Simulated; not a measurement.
# SiC (F-43m): H_C, q = +4

One charge state (+4) of a hydrogen on a lattice site in SiC (F-43m), run in a cell of 54 host atoms with 1 C taken out and 1 H put in.

Main program and level: unnamed code; plane-wave PAW DFT, r2SCAN and PBEsol; relaxation and single points of a defect supercell at fixed charge in a uniform background.

## 1. The structure

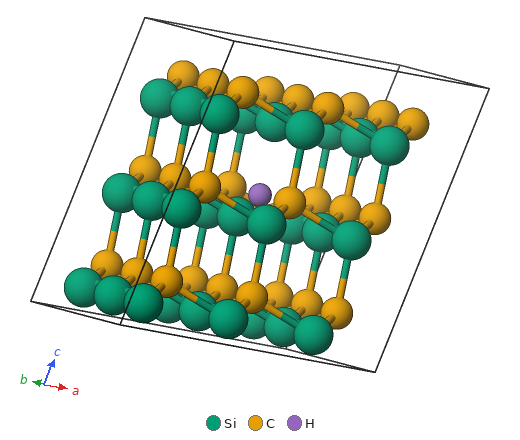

The cell as given, from a free direction (silicon teal, carbon orange, hydrogen purple).

The cell holds 54 atoms: 27 Si, 26 C and 1 H. Its edges and angles: a = 9.242 Å, b = 9.242 Å, c = 9.242 Å, α = 60.0°, β = 60.0°, γ = 60.0°. It derives from SiC (space group F-43m). Nearest the centre at fractional (0.417, 0.417, 0.417): H28 at 0.00 Å, Si29 at 1.89 Å, Si33 at 1.89 Å, Si45 at 1.89 Å, Si27 at 1.89 Å, C46 at 3.08 Å, C34 at 3.08 Å, C16 at 3.08 Å. The cell carries charge +4.

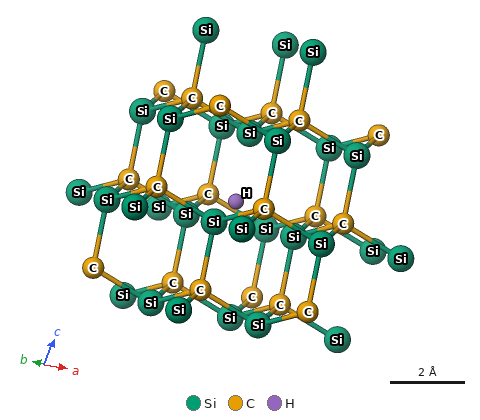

The atoms within 5 Å of the centre.

Known beforehand: the electronic dielectric constant, 7.06, and the static one, 10.43, computed on the host (DFPT, PBEsol, on the r2SCAN cell), and a cell off the functional's own equilibrium shifts the ionic part.

The cell's shortest repeat is 9.2 Å.

Spin is on, and the cell's moment is fixed at 1 μB.

## 2. Geometry, r2SCAN

Random displacements of about 0.05 Å break the site symmetry at the start, so that the relaxation can reach a distorted minimum if there is one. Forces are taken on a 2×2×2 shifted mesh. The cell holds 4 electrons fewer than the neutral one, with a uniform background that keeps it neutral on the whole. The electron count is odd, so at least one spin is unpaired; this run locks the moment at 1 μB.

Input file qp4_M1.relax/input.yaml:

```yaml
crystal:
  lattice:
    - [0.0, 6.53488873, 6.53488873]
    - [6.53488873, 0.0, 6.53488873]
    - [6.53488873, 6.53488873, 0.0]
  atoms:
    - { symbol: Si, position: [0.0, 0.0, 0.0] }
    - { symbol: C, position: [0.08333333, 0.08333333, 0.08333333] }
    - { symbol: Si, position: [0.0, 0.0, 0.33333333] }
    - { symbol: C, position: [0.08333333, 0.08333333, 0.41666667] }
    - { symbol: Si, position: [0.0, 0.0, 0.66666667] }
    - { symbol: C, position: [0.08333333, 0.08333333, 0.75] }
    - { symbol: Si, position: [0.0, 0.33333333, 0.0] }
    - { symbol: C, position: [0.08333333, 0.41666667, 0.08333333] }
    - { symbol: Si, position: [0.0, 0.33333333, 0.33333333] }
    - { symbol: C, position: [0.08333333, 0.41666667, 0.41666667] }
    - { symbol: Si, position: [0.0, 0.33333333, 0.66666667] }
    - { symbol: C, position: [0.08333333, 0.41666667, 0.75] }
    - { symbol: Si, position: [0.0, 0.66666667, 0.0] }
    - { symbol: C, position: [0.08333333, 0.75, 0.08333333] }
    - { symbol: Si, position: [0.0, 0.66666667, 0.33333333] }
    - { symbol: C, position: [0.08333333, 0.75, 0.41666667] }
    - { symbol: Si, position: [0.0, 0.66666667, 0.66666667] }
    - { symbol: C, position: [0.08333333, 0.75, 0.75] }
    - { symbol: Si, position: [0.33333333, 0.0, 0.0] }
    - { symbol: C, position: [0.41666667, 0.08333333, 0.08333333] }
    - { symbol: Si, position: [0.33333333, 0.0, 0.33333333] }
    - { symbol: C, position: [0.41666667, 0.08333333, 0.41666667] }
    - { symbol: Si, position: [0.33333333, 0.0, 0.66666667] }
    - { symbol: C, position: [0.41666667, 0.08333333, 0.75] }
    - { symbol: Si, position: [0.33333333, 0.33333333, 0.0] }
    - { symbol: C, position: [0.41666667, 0.41666667, 0.08333333] }
    - { symbol: Si, position: [0.33333333, 0.33333333, 0.33333333] }
    - { symbol: H, position: [0.41666667, 0.41666667, 0.41666667] }
    - { symbol: Si, position: [0.33333333, 0.33333333, 0.66666667] }
    - { symbol: C, position: [0.41666667, 0.41666667, 0.75] }
    - { symbol: Si, position: [0.33333333, 0.66666667, 0.0] }
    - { symbol: C, position: [0.41666667, 0.75, 0.08333333] }
    - { symbol: Si, position: [0.33333333, 0.66666667, 0.33333333] }
    - { symbol: C, position: [0.41666667, 0.75, 0.41666667] }
    - { symbol: Si, position: [0.33333333, 0.66666667, 0.66666667] }
    - { symbol: C, position: [0.41666667, 0.75, 0.75] }
    - { symbol: Si, position: [0.66666667, 0.0, 0.0] }
    - { symbol: C, position: [0.75, 0.08333333, 0.08333333] }
    - { symbol: Si, position: [0.66666667, 0.0, 0.33333333] }
    - { symbol: C, position: [0.75, 0.08333333, 0.41666667] }
    - { symbol: Si, position: [0.66666667, 0.0, 0.66666667] }
    - { symbol: C, position: [0.75, 0.08333333, 0.75] }
    - { symbol: Si, position: [0.66666667, 0.33333333, 0.0] }
    - { symbol: C, position: [0.75, 0.41666667, 0.08333333] }
    - { symbol: Si, position: [0.66666667, 0.33333333, 0.33333333] }
    - { symbol: C, position: [0.75, 0.41666667, 0.41666667] }
    - { symbol: Si, position: [0.66666667, 0.33333333, 0.66666667] }
    - { symbol: C, position: [0.75, 0.41666667, 0.75] }
    - { symbol: Si, position: [0.66666667, 0.66666667, 0.0] }
    - { symbol: C, position: [0.75, 0.75, 0.08333333] }
    - { symbol: Si, position: [0.66666667, 0.66666667, 0.33333333] }
    - { symbol: C, position: [0.75, 0.75, 0.41666667] }
    - { symbol: Si, position: [0.66666667, 0.66666667, 0.66666667] }
    - { symbol: C, position: [0.75, 0.75, 0.75] }
  host:
    repeats: [3, 3, 3]
    atoms:
      - { symbol: Si, position: [0.0, 0.0, 0.0] }
      - { symbol: C, position: [0.25, 0.25, 0.25] }
total_charge: 4
basis:
  ecutwfc: 500
  xc_grid: 2
hamiltonian:
  xc: r2scan
  pseudopotentials: { kind: paw, paw: { folder: soft_1 } }
kpoints:
  mp_grid: { grid: [2, 2, 2], shift: [0.5, 0.5, 0.5] }
magnetization:
  spin_polarized: true
  initial_magnetization: 1
  spin_locking: { lock_magnetization: hard }
scf:
  occupations: { method: fixed }
  max_iter: 100
output:
  forces: true
  charged_corrections:
    epsilon: 7.06
    static_epsilon: 10.43
    defect_position: [0.416667, 0.416667, 0.416667]
relax:
  f_tol: 0.02
  max_steps: 80
  random_displacement: { amplitude: 0.05, seed: 8314 }
checkpoint:
  write: "../qp4_M1.relax.run"
  compress: false
  write_wavefunctions: true
  write_every: 100000
```

On the command line:

```
dft run input.yaml --threads 4 --pin off --max-ram 7536MiB --backend cpu --events-out ev --progress --plain --runs-dir out
```

Numbers of over 12 decimals in the logs are rounded to 6 here.

What it wrote:

```text
[... repeated set-up lines and file paths are left out, and long positions are rounded to six places ...]
Warning: This run holds its total moment fixed (magnetization.spin_locking.lock_magnetization: hard) and mixes its density by anderson or broyden (scf.mixing.algorithm, typed or taken by auto). [...]
Engine: dft, x86_64-unknown-linux-gnu
Pseudopotentials: kind: paw
Pseudopotential: Si, paw, valence charge 4, recommended cutoff 500 eV (meta_gga), soft_1/Si.paw
Pseudopotential: C, paw, valence charge 4, recommended cutoff 500 eV (meta_gga), soft_1/C.paw
Pseudopotential: H, paw, valence charge 1, recommended cutoff 500 eV (meta_gga), soft_1/H.paw
Functional definition: r2SCAN
  parameter k0 = 0.174
  parameter k1 = 0.065
  parameter a1 = 4.9479
  exchange = r2scan_x(k0 = k0, k1 = k1, a1 = a1)
  correlation = r2scan_c
Crystal: 54 atoms, lattice volume = 558.142 Å³
Basis set: ecut = 500 eV, 14163 PW (Γ), exchange–correlation on 144×144×144 points (8 copies of the dense FFT grid, shifted against one another)
Bands: 159, of which v1, the nominal top of the filled ones, is band 105 counted from 1 (104 counted from 0)
Symmetry: 1 space group operations
k-points: 4 of 8 (time reversal used)
Non-local potential: Si, projectors of the file, l = 0: 2, l = 1: 2, l = 2: 1
Non-local potential: C, projectors of the file, l = 0: 2, l = 1: 2, l = 2: 1
Non-local potential: H, projectors of the file, l = 0: 2, l = 1: 1
PAW form: soft (Blöchl's): semilocal exchange-correlation on the pseudo side does not see the compensation charge
PAW frozen core: Si, regenerated for the run's functional (the file was generated under x = pbe(κ = 0.804, μ = 0.219515), c = pbe(β = 0.066725))
PAW frozen core: C, regenerated for the run's functional (the file was generated under x = pbe(κ = 0.804, μ = 0.219515), c = pbe(β = 0.066725))
PAW one-centre angular grid: Si, 302 points (default); XC on 160 Gauss nodes
PAW one-centre angular grid: C, 302 points (default); XC on 219 of its mesh's 2255 points in the sphere
PAW one-centre angular grid: H, 302 points (default); XC on 160 Gauss nodes
Initial density: superposition of atomic densities (chi_scale 0.1, normalization cell)
Starting moments: Σ|m| = 1 μB on 54 of 54 sites
Initial wavefunctions: pseudopotential atomic-orbital guess
Functional: x = r2scan, c = r2scan; τ floored in thin density (d = 2e-4 eV/Å³)
SCF iter   1: F=—  HF=-23907.814076 eV  |F-HF|=—  |Δ(HF+E_count)|=         —  Δρ=7.67e-2 (↑7.67e-2 ↓7.50e-2)  dr2=1.78e2  dr2_τ=3.76e0  dr2_m=9.52e-3  M=1.000 μB ∫|m|=1.001 μB  β_m=1.20  ethr=3.10e-3  ⟨swp⟩=4.5  Hψ=4418  notcnv=0  defer=410
preconditioner: auto → Resta (q_TF=auto, 2.316 Å⁻¹)  ε∞=3.8  [insulator: Δε(μ)=0.074 eV  Ē_g=13.568 eV  n_scr=112 (ndim 8)  ℏωp=22.7 eV  f_vac=0.000  ε∞_Penn≈3.8]
spin=Collinear: Resta preconditioning applied to the charge; magnetization (m = ρ↑ − ρ↓) channel mixes plain (no charge-response kernel on spin).
SCF iter   2: F=—  HF=-23872.097707 eV  |F-HF|=—  |Δ(HF+E_count)|=    3.57e1  Δρ=4.33e-2 (↑4.33e-2 ↓4.29e-2)  dr2=5.61e1  dr2_τ=2.32e-1  dr2_m=1.08e-3  M=1.000 μB ∫|m|=1.134 μB  β_m=1.20  ethr=3.10e-3  ⟨swp⟩=3.0  Hψ=2235  notcnv=0  defer=411  κ⁻¹=1.0e0(r=1)
SCF iter   3: F=—  HF=-23861.217104 eV  |F-HF|=—  |Δ(HF+E_count)|=    1.09e1  Δρ=1.58e-2 (↑1.57e-2 ↓1.58e-2)  dr2=3.94e0  dr2_τ=1.94e-2  dr2_m=6.00e-4  M=1.000 μB ∫|m|=1.192 μB  β_m=1.20  ethr=3.10e-3  ⟨swp⟩=4.0  Hψ=2239  notcnv=0  defer=419  κ⁻¹=5.6e-2(r=2)
SCF iter   4: F=—  HF=-23861.548575 eV  |F-HF|=—  |Δ(HF+E_count)|=   3.31e-1  Δρ=1.12e-2 (↑1.12e-2 ↓1.12e-2)  dr2=1.83e0  dr2_τ=8.18e-3  dr2_m=4.44e-5  M=1.000 μB ∫|m|=1.150 μB  β_m=1.20  ethr=1.88e-3  ⟨swp⟩=2.0  Hψ=885  notcnv=0  defer=420  κ⁻¹=3.6e-3(r=3)
SCF iter   5: F=—  HF=-23861.849414 eV  |F-HF|=—  |Δ(HF+E_count)|=   3.01e-1  Δρ=1.85e-3 (↑1.85e-3 ↓1.79e-3)  dr2=2.02e-1  dr2_τ=6.94e-4  dr2_m=1.91e-4  M=1.000 μB ∫|m|=1.107 μB  β_m=1.20  ethr=8.77e-4  ⟨swp⟩=3.0  Hψ=1382  notcnv=0  defer=420  κ⁻¹=9.9e-5(r=4)
SCF iter   6: F=—  HF=-23861.830461 eV  |F-HF|=—  |Δ(HF+E_count)|=   1.90e-2  Δρ=1.52e-3 (↑1.48e-3 ↓1.52e-3)  dr2=3.98e-2  dr2_τ=2.23e-4  dr2_m=9.81e-6  M=1.000 μB ∫|m|=1.123 μB  β_m=1.20  ethr=9.64e-5  ⟨swp⟩=3.0  Hψ=1511  notcnv=0  defer=420  κ⁻¹=9.8e-5(r=5)
SCF iter   7: F=—  HF=-23861.834960 eV  |F-HF|=—  |Δ(HF+E_count)|=   4.50e-3  Δρ=4.80e-4 (↑4.80e-4 ↓4.73e-4)  dr2=3.24e-3  dr2_τ=4.04e-5  dr2_m=7.92e-6  M=1.000 μB ∫|m|=1.131 μB  β_m=1.20  ethr=1.91e-5  ⟨swp⟩=3.0  Hψ=1674  notcnv=0  defer=420  κ⁻¹=1.0e-5(r=6)
SCF iter   8: F=—  HF=-23861.835962 eV  |F-HF|=—  |Δ(HF+E_count)|=   1.00e-3  Δρ=2.69e-4 (↑2.69e-4 ↓2.58e-4)  dr2=2.42e-3  dr2_τ=6.68e-6  dr2_m=1.57e-6  M=1.000 μB ∫|m|=1.129 μB  β_m=1.20  ethr=1.55e-6  ⟨swp⟩=3.0  Hψ=2120  notcnv=0  defer=420  κ⁻¹=2.5e-6(r=7)
SCF iter   9: F=—  HF=-23861.835992 eV  |F-HF|=—  |Δ(HF+E_count)|=   2.98e-5  Δρ=6.58e-5 (↑6.58e-5 ↓6.49e-5)  dr2=7.29e-5  dr2_τ=4.54e-7  dr2_m=1.28e-6  M=1.000 μB ∫|m|=1.126 μB  β_m=1.20  ethr=1.16e-6  ⟨swp⟩=2.9  Hψ=1623  notcnv=0  defer=420  κ⁻¹=3.5e-7(r=8)
SCF iter  10: F=—  HF=-23861.836014 eV  |F-HF|=—  |Δ(HF+E_count)|=   2.25e-5  Δρ=2.79e-5 (↑2.77e-5 ↓2.79e-5)  dr2=1.50e-5  dr2_τ=1.22e-7  dr2_m=5.13e-8  M=1.000 μB ∫|m|=1.127 μB  β_m=1.20  ethr=3.49e-8  ⟨swp⟩=2.0  Hψ=1678  notcnv=0  defer=420  κ⁻¹=2.8e-7(r=8)
SCF iter  11: F=—  HF=-23861.836018 eV  |F-HF|=—  |Δ(HF+E_count)|=   3.74e-6  Δρ=1.28e-5 (↑1.25e-5 ↓1.28e-5)  dr2=6.24e-6  dr2_τ=1.69e-8  dr2_m=3.39e-8  M=1.000 μB ∫|m|=1.128 μB  β_m=1.20  ethr=4.78e-9  ⟨swp⟩=4.0  Hψ=3441  notcnv=0  κ⁻¹=5.2e-7(r=8)
SCF iter  12: F=-23861.836017 eV  HF=-23861.836017 eV  |F-HF|=3.33e-8  |Δ(HF+E_count)|=   8.06e-7  Δρ=6.62e-6 (↑6.62e-6 ↓6.41e-6)  dr2=8.92e-7  dr2_τ=6.70e-9  dr2_m=3.84e-9  M=1.000 μB ∫|m|=1.127 μB  ethr=2.99e-9  ⟨swp⟩=3.0  Hψ=2776  notcnv=0
SCF 1 converged in 12 iterations: F = -23861.836017 eV  dr2 = 8.92e-7
  greatest PAW one-centre occupation: 0.667 electrons in one spin orbital (limit 2), on the C atom at site 31 (counted from 0), in its partial waves of l = 0
relax step   1: F+E_penalty+E_count = -23861.83601739 eV  Δ(F+E_penalty+E_count) = +0.000e0 eV  max|allowed force component| = 3.277e0 eV/Å  Δτ_max = 0.0000 Å  (12 SCF iters, dr2 threshold 1.00e-5 eV, accepted)
[... the SCF cycles and remarks between the steps are left out from here to the last step ...]
relax step   2: F+E_penalty+E_count = -23865.28605841 eV  Δ(F+E_penalty+E_count) = -3.450e0 eV  max|allowed force component| = 1.428e0 eV/Å  Δτ_max = 0.1961 Å  (8 SCF iters, dr2 threshold 1.00e-4 eV, accepted)
[...]
SCF iter   3: F=—  HF=-23866.123617 eV  |F-HF|=—  |Δ(HF+E_count)|=   1.37e-4  Δρ=7.81e-5 (↑7.81e-5 ↓7.24e-5)  dr2=1.10e-4  dr2_τ=2.06e-7  dr2_m=3.52e-7  M=1.000 μB ∫|m|=1.139 μB  β_m=1.20  ethr=5.26e-7  ⟨swp⟩=2.0  Hψ=1351  notcnv=0  defer=418  κ⁻¹=5.8e-2(r=2)
SCF iter   4: F=—  HF=-23866.123605 eV  |F-HF|=—  |Δ(HF+E_count)|=   1.28e-5  Δρ=3.02e-5 (↑3.02e-5 ↓2.70e-5)  dr2=2.01e-5  dr2_τ=5.84e-8  dr2_m=2.85e-7  M=1.000 μB ∫|m|=1.139 μB  β_m=1.20  ethr=5.28e-8  ⟨swp⟩=2.2  Hψ=1409  notcnv=0  defer=406  κ⁻¹=1.1e-2(r=3)
SCF iter   5: F=—  HF=-23866.123393 eV  |F-HF|=—  |Δ(HF+E_count)|=   2.11e-4  Δρ=1.28e-5 (↑1.27e-5 ↓1.28e-5)  dr2=3.42e-6  dr2_τ=1.36e-8  dr2_m=7.00e-9  M=1.000 μB ∫|m|=1.139 μB  β_m=1.20  ethr=9.61e-9  ⟨swp⟩=2.2  Hψ=1586  notcnv=0  defer=398  κ⁻¹=6.7e-4(r=4)
SCF iter   6: F=—  HF=-23866.123394 eV  |F-HF|=—  |Δ(HF+E_count)|=   6.14e-7  Δρ=6.09e-6 (↑6.09e-6 ↓5.23e-6)  dr2=5.87e-7  dr2_τ=3.85e-9  dr2_m=1.57e-8  M=1.000 μB ∫|m|=1.139 μB  β_m=1.20  ethr=1.64e-9  ⟨swp⟩=2.0  Hψ=1486  notcnv=0  defer=398  κ⁻¹=2.4e-4(r=5)
SCF iter   7: F=—  HF=-23866.123394 eV  |F-HF|=—  |Δ(HF+E_count)|=   2.92e-7  Δρ=2.71e-6 (↑2.65e-6 ↓2.71e-6)  dr2=1.34e-7  dr2_τ=7.95e-10  dr2_m=2.08e-9  M=1.000 μB ∫|m|=1.139 μB  β_m=1.20  ethr=2.81e-10  ⟨swp⟩=2.2  Hψ=1570  notcnv=0  defer=398  κ⁻¹=5.3e-5(r=6)
SCF iter   8: F=—  HF=-23866.123394 eV  |F-HF|=—  |Δ(HF+E_count)|=   7.04e-8  Δρ=1.25e-6 (↑1.25e-6 ↓1.22e-6)  dr2=1.90e-8  dr2_τ=2.30e-10  dr2_m=5.86e-10  M=1.000 μB ∫|m|=1.139 μB  β_m=1.20  ethr=4.78e-11  ⟨swp⟩=4.0  Hψ=3582  notcnv=0  κ⁻¹=1.4e-5(r=7)
SCF iter   9: F=-23866.123394 eV  HF=-23866.123394 eV  |F-HF|=4.46e-9  |Δ(HF+E_count)|=   1.49e-8  Δρ=6.35e-7 (↑6.35e-7 ↓6.03e-7)  dr2=5.71e-9  dr2_τ=4.14e-11  dr2_m=8.47e-11  M=1.000 μB ∫|m|=1.139 μB  ethr=9.07e-12  ⟨swp⟩=3.0  Hψ=2766  notcnv=0
SCF 15 converged in 9 iterations: F = -23866.123394 eV  dr2 = 5.71e-9
relax step  15: F+E_penalty+E_count = -23866.12339431 eV  Δ(F+E_penalty+E_count) = -1.730e-4 eV  max|allowed force component| = 1.342e-2 eV/Å  Δτ_max = 0.0317 Å  (9 SCF iters, accepted)
NSCF: frozen V_eff on 4 k-points
the band table was solved once a step of the walk had ended and its energy, with any forces and stress, was formed, with the checks that follow a solve (7712 applications of the Hamiltonian). They found nothing against the state; [...]
iter 1 solved again at ethr=2.72e-12 eV; its pass at ethr=3.10e-3 eV (dr2=5.69e-9 eV) is discarded
SCF iter   1: F=—  HF=-23866.123394 eV  |F-HF|=—  |Δ(HF+E_count)|=         —  Δρ=6.35e-7 (↑6.35e-7 ↓6.03e-7)  dr2=5.69e-9  dr2_τ=4.14e-11  dr2_m=8.49e-11  M=1.000 μB ∫|m|=1.139 μB  β_m=1.20  ethr=2.72e-12  ⟨swp⟩=2.0  Hψ=4346  notcnv=0
SCF iter   2: F=-23866.123394 eV  HF=-23866.123394 eV  |F-HF|=2.80e-9  |Δ(HF+E_count)|=   2.53e-9  Δρ=4.57e-7 (↑4.57e-7 ↓4.44e-7)  dr2=3.05e-9  dr2_τ=1.76e-11  dr2_m=1.07e-11  M=1.000 μB ∫|m|=1.139 μB  ethr=2.72e-12  ⟨swp⟩=2.0  Hψ=2140  notcnv=0
SCF 16 converged in 2 iterations: F = -23866.123394 eV  dr2 = 3.05e-9
NSCF: frozen V_eff on 4 k-points
the band table was solved once a step of the walk had ended and its energy, with any forces and stress, was formed, with the checks that follow a solve (4784 applications of the Hamiltonian). They found nothing against the state; [...]
SCF converged after 2 iterations
Stability not checked: this state was not tested for a lower state beside it, because the mixer in use, unlike msr1, does not test its closes by its own steps (another_mixer; see scf.mixing.algorithm and scf.lower_state_search)
Magnetization: 1.0000 μB (105.0000 up, 104.0000 down)
Absolute magnetization: 1.1421 μB (∫|ρ↑−ρ↓|, with the PAW one-centre terms)
Spin contamination: 0.0010 ħ² per cell (⟨S²⟩ above its minimum at these occupations)
Per-site moments (μB) at R_I (Å): [(0.00223625, 0.775848), (0.023790, 0.775306), (0.000200745, 0.773418), [... 51 left out ...]
Free energy (F): -23866.123394 eV
Harris-Foulkes:  -23866.123394 eV  (|F-HF|=2.80e-9)
Internal energy: -23866.123394 eV  (E = F + TS)
E sigma→0 (E₀):  -23866.123394 eV
Fermi energy:    9.076698 (↑ 8.991061, ↓ 9.076698) eV
--- Per-component energies (eV) ---
  E_band       = 623.141166
  E_kinetic    = 3462.039146
  E_local      = -2664.772411  (includes V_loc(G=0)·N_el)
  E_nonlocal   = 1155.110950
  E_hartree    = 917.623399
  E_xc         = -2655.002624
  E_vxc        = -3064.556606  (∫ρ·V_xc dr)
  E_paw        = -16632.844360  (= ΣΔE_a)
  E_vpaw       = -242.066938  (= ΣTr[D̂ρ^β])
  E_aug_tail   = 0.000325  (compensation charges beyond the density's cutoff)
  E_vtau       = 142.139897  (kinetic-family band-sum trace: ∫τ·v_τ [+ j·A + Jᵃ·Aᵃ] dr)
  E_ewald      = -7445.570005
  E_core_change = -2.707815  (= ΣΔE_core)
  E_smearing   = -0.000000  (= −TS)
  E_closure    = 0.000000  (closes the sum)
  E_deformation_potential = 71.657961  (in the stress; not in F)
  Σ components = -23866.123394   (vs F -23866.123394, Δ=0.00e0)
--- Forces (eV/Å), atoms counted from 1 ---
  atom   1  Si     0.00140794     0.00043114    -0.00798115
  atom   2  C      0.00065073     0.00014043     0.00504535
  [... 9 atoms left out ...]
  atom  12  C     -0.00376489    -0.00229738     0.00674812
  [... 3 atoms left out ...]
  atom  16  C      0.00113987     0.00136869     0.00282910
  [... 10 atoms left out ...]
  atom  27  Si    -0.00382847    -0.00657391    -0.00531152
  atom  28  H      0.00926163     0.00679616    -0.00530727
  atom  29  Si     0.01338240     0.01272088    -0.00225163
  atom  30  C     -0.00384602    -0.00443404     0.00142193
  [... 2 atoms left out ...]
  atom  33  Si    -0.00778680     0.00897783     0.00542777
  atom  34  C      0.00414250    -0.00040020    -0.00226596
  [... 10 atoms left out ...]
  atom  45  Si     0.01139339    -0.01030319    -0.00374407
  atom  46  C      0.00397892     0.00077429     0.00346988
  [... 8 atoms left out ...]
  max |Σ_I F_I| component: 2.41e-3 eV/Å
--- Charged-cell corrections in eV (Makov–Payne, q = +4.000 e, ε = 10.430) ---
  F (periodic)     = -23866.123394  (uncorrected; the corrections below are reported, never added to it)
  E_corr1          = +3.874499  (monopole, q²α_M/2εL)
  F Makov-Payne    = -23862.248895  (F + E_corr1; no measured alignment; for a localised charge, not one spread in a band: unchecked)
  no potential alignment in this run, which stands beside a crystal: run the host's input off dft write-host-input, and read the two finished runs by dft place-levels (neither reads a slab, a wire or a sheet, whose cell leaves a vacuum)
--- Band table (eV; the first three rows and the last of 8) ---
  k-point 0 ↑: bands = ["-6.7748", "-5.7026", "-5.1269", "-5.1265", [... 151 left out ...] "17.8129", "17.8134", "17.9557", "17.9675"]
  k-point 1 ↑: bands = ["-6.4223", "-6.0517", "-5.6760", "-5.4305", [... 151 left out ...] "17.7617", "17.7742", "17.8808", "18.0008"]
  [... further k-points left out ...]
--- Relaxed structure (15 steps of the walk, 12 accepted, 0 SCFs on fresh bases) ---
  F+E_penalty+E_count = -23866.12339431 eV   max|allowed force component| = 1.342e-2 eV/Å
  atoms:
    - { symbol: Si, position: [-0.000271, -8.661127217661469e-5, 0.000166] }
    - { symbol: C, position: [0.082979, 0.083009, 0.083784] }
    [... 9 atoms left out ...]
    - { symbol: C, position: [0.081935, 0.417532, 0.748791] }
    [... 3 atoms left out ...]
    - { symbol: C, position: [0.081760, 0.748111, 0.418392] }
    [... 10 atoms left out ...]
    - { symbol: Si, position: [0.326255, 0.326241, 0.327126] }
    - { symbol: H, position: [0.405474, 0.405246, 0.406177] }
    - { symbol: Si, position: [0.320501, 0.320441, 0.703745] }
    - { symbol: C, position: [0.417515, 0.417489, 0.748251] }
    [... 2 atoms left out ...]
    - { symbol: Si, position: [0.320110, 0.703704, 0.321166] }
    - { symbol: C, position: [0.417473, 0.747595, 0.418304] }
    [... 10 atoms left out ...]
    - { symbol: Si, position: [0.703690, 0.320152, 0.321144] }
    - { symbol: C, position: [0.747567, 0.417463, 0.418319] }
    [... 8 atoms left out ...]
```

Elapsed: 9 min, on 4 threads of Intel Xeon Platinum 8259CL at 2.50GHz (Skylake/Cascade Lake), shared host; peak memory 3.2 GiB; 35 min of CPU time.

(Part 1 of 2 ends here.)

[Logs are printed without paths, hosts, clocks, repeated set-up lines and the standing remarks that a program may print on its own settings, such as how far it seeks lower states.]

[Hosts, paths, dates, database ids (printed as entryN), source tags and the programs' standing remarks are cut or masked in the printed files.]

[A defect's name tells the site on which it was built; relaxed atoms can leave that site.]

[For some hosts the program warned that the k-mesh of the response run may be too coarse for force constants and the static dielectric constant; such warnings are not shown here.]
